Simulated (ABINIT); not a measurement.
Two runs on TiO2 (P1).

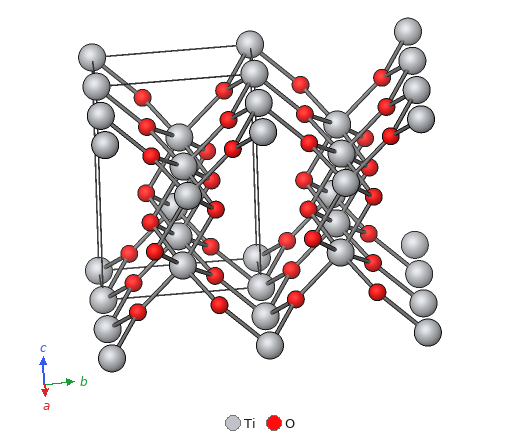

The structure (titanium light grey, oxygen red). Bonds to atoms that aren't drawn are left out. 3×2×1 cells are drawn. Some periodic images of atoms are drawn too.

```xyz
9
Lattice="2.9683 0.0000 0.0000 0.0002 4.7076 0.0000 1.4836 0.2424 7.0835" Properties=species:S:1:pos:R:3 pbc="T T T"
Ti    2.9797    2.6161    4.8486
Ti    1.4933    2.3377    2.2452
Ti    0.0111    0.0020    0.0050
O     2.9811    4.0496    6.1826
O     1.4963    3.4427    3.8925
O     2.9804    3.3042    1.3825
O     1.4967    1.6498    5.7110
O     2.9795    1.5111    3.2009
O     1.4969    0.9041    0.9105
```

The cell and positions are those that the Materials Project relaxed with its own functionals (PBE, PBE+U or r2SCAN), kept fixed. This is not the form that TiO2 usually takes at ambient conditions.

The first (ABINIT, G0W0 on LDA, norm-conserving files, 4×2×2 mesh, 86 bands, screening to 50.3 eV, Godby-Needs plasmon pole) moved the gap on the mesh from 2.27 eV to 4.22 eV.

Question: What gap does the second give (ABINIT, G0W0 on LDA, norm-conserving files, 4×2×2 mesh, 437 bands, screening to 201.4 eV, Godby-Needs plasmon pole)?

3.90 eV, that is −0.32 eV from the first. More bands and a higher cutoff deepen the correlation part, unequally for the two edges.

A denser mesh or path gives a starting gap of 2.21 eV: the GW mesh misses a band edge, so its gaps are not the fundamental one.

The 4×2×2 mesh is coarse for this cell, which bears on the long-range parts of exchange and screening.

Measured cost of this study's runs, whether or not they are used above (ABINIT, LDA, TiO2, 9 atoms, cutoff 38 Ha), all on 4 MPI ranks of Arm Neoverse V1, shared host:

| run | k-mesh | bands | screening cutoff | frequencies | wall time |
| --- | --- | --- | --- | --- | --- |
| SCF | 6×4×2 | – | – | – | 2.8 min |
| states at fixed density | 4×2×2 | 479 | – | – | 16 min |
| screening | 4×2×2 | 86 | 1.9 Ha | plasmon pole | 88 s |
| G0W0 self-energy | 4×2×2 | 86 | 1.9 Ha | plasmon pole | 17 s |
| screening | 4×2×2 | 437 | 7.4 Ha | plasmon pole | 25 min |
| G0W0 self-energy | 4×2×2 | 437 | 7.4 Ha | plasmon pole | 14 min |

Each time is that of one step. Some steps read the files of earlier runs, which need not all be listed here.

[Paths, hosts, dates, memory and timing lines, banners, echoed tables and standing remarks are left out of the program output.]

[Logs are printed without paths, hosts, clocks, repeated set-up lines and the standing remarks that a program may print on its own settings, such as how far it seeks lower states.]

[Runs of the session that timed out or met a known fault of the program may be left out.]

[Hosts, paths, dates, database ids (printed as entryN), source tags and the programs' standing remarks are cut or masked in the printed files.]

[G0W0 gaps are taken among the corrected bands and points alone; a level outside them can change the order at an edge.]

[Where the unnamed code stands beside ABINIT at settings called matched, ABINIT's density can come from a denser mesh and the files from another edition; pairs whose starting gaps differed by over 0.03 eV were left out, so agreement reads better than it is.]
